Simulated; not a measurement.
**BeMg− (doublet): trial inputs and their diagnosis at distance Be1–Mg2 = 4.990 Å**

2 inputs are run for BeMg− (doublet) as typed; the log has to tell whether the result can be used and what must change.

Program: an electronic-structure code, Gaussian basis. Level of theory: the settings change from run to run. These are calculated values, not measurements.

22 further runs of the same task are left out: 2 for a known fault of the program, 19 that didn't finish, 1 set aside as unsound or not needed.

### Step 1. What is computed

The geometry derives from a PBE0/def2-TZVPD stationary point (not a proven minimum). One bond is set to the value named and the two fragments are kept rigid.

2 atoms, charge -1, spin multiplicity 2.

Atoms are counted from 1 here; the program's logs count them from 0.

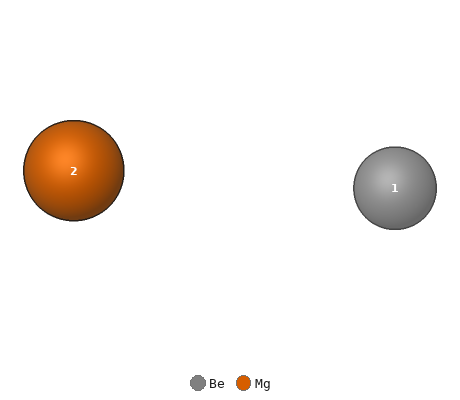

The geometry (beryllium grey, magnesium orange); atoms are numbered from 1 in the order of the file.

### Step 2. Input 1

Contents of in.yaml:

```yaml
crystal:
  periodic: [false, false, false]
  atoms:
    - {symbol: Be, position_ang: [0.000000, 0.000000, 0.000000]}
    - {symbol: Mg, position_ang: [0.000000, 0.000000, 4.990000]}
basis:
  gaussian: {orbitals: STO-3G}
total_charge: -1
magnetization: {spin_polarized: false, initial_magnetization: 1}
correlation: {active_space: {window: {electrons: 40, orbitals: 30}}}
scf: {lower_state_search: off}
```

Command:

```
$ dft run in.yaml --threads 1 --pin off --events-out ev --progress --plain --max-ram 2393MiB
```

The log of the run:

```text
Functional definition: HF
  name "HF"
  cite "Fock, Z. Phys. 61, 126 (1930) doi:10.1007/BF01340294"
  parent pbe
  exchange = exact_x
  correlation = 0
these checks for a lower state are left out or cut short: stability, starts, cluster_reference, orbital_swaps, neighbouring_geometries, increment
141 factors; integrals over basis functions are off by at most 5.7e-5 eV
mean field evaluation 1: about -5745.0631 eV, gradient 4.5e0 eV
mean field evaluation 2: about -5745.3396 eV, gradient 4.4e0 eV
mean field evaluation 4: about -5745.3832 eV, gradient 9.6e-2 eV
mean field evaluation 8: about -5745.3838 eV, gradient 7.0e-7 eV
mean field -5745.38376546 eV, -211.1389590198 hartree, gradient 9.3e-6 eV, S^2 0.750000; 0 other end points of the search recorded, 0 dependent functions left out
reference -5745.38376546 eV, -211.1389590198 hartree; 9, 8 occupied and 5, 6 virtual orbitals, 141 factors
Error: 40 electrons in 30 orbitals form no window around the highest filled level of the reference
```

Wall time 0.06 s (1 thread of Arm Neoverse V1, shared host).

**Diagnosis.** The run stopped with an error. The active window can't be built from these electrons and orbitals. Cure: choose counts that fit the spin, the electrons and the basis.

### Step 3. Input 2

Contents of in.yaml:

```yaml
crystal:
  periodic: [false, false, false]
  atoms:
    - {symbol: Be, position_ang: [0.000000, 0.000000, 0.000000]}
    - {symbol: Mg, position_ang: [0.000000, 0.000000, 4.990000]}
basis:
  gaussian: {orbitals: 6-31G}
total_charge: -1
magnetization: {spin_polarized: false, initial_magnetization: 1}
correlation: {method: mp2, frozen_orbitals: {Be: 9}}
```

The command is unchanged.

The log of the run:

```text
Functional definition: HF
  name "HF"
  cite "Fock, Z. Phys. 61, 126 (1930) doi:10.1007/BF01340294"
  parent pbe
  exchange = exact_x
  correlation = 0
Error: "frozen_orbitals" has no count for Mg
```

Run time: 0.03 s. Hardware: 1 thread of Arm Neoverse V1, shared host.

What is wrong: The run was refused. The frozen-orbital counts are incomplete or too large. Fix: leave frozen_orbitals out, or give each element a count that its core has.

### Step 4. Summary

```tsv
input	level	ended	cause	time
1	CASSCF(40,30)/STO-3G	stopped by an error	the active window can't be built from these electrons and orbitals	0.06 s
2	MP2 on ROHF/6-31G	refused	the frozen-orbital counts are incomplete or too large	0.03 s
```

1 stopped by an error, 1 refused.
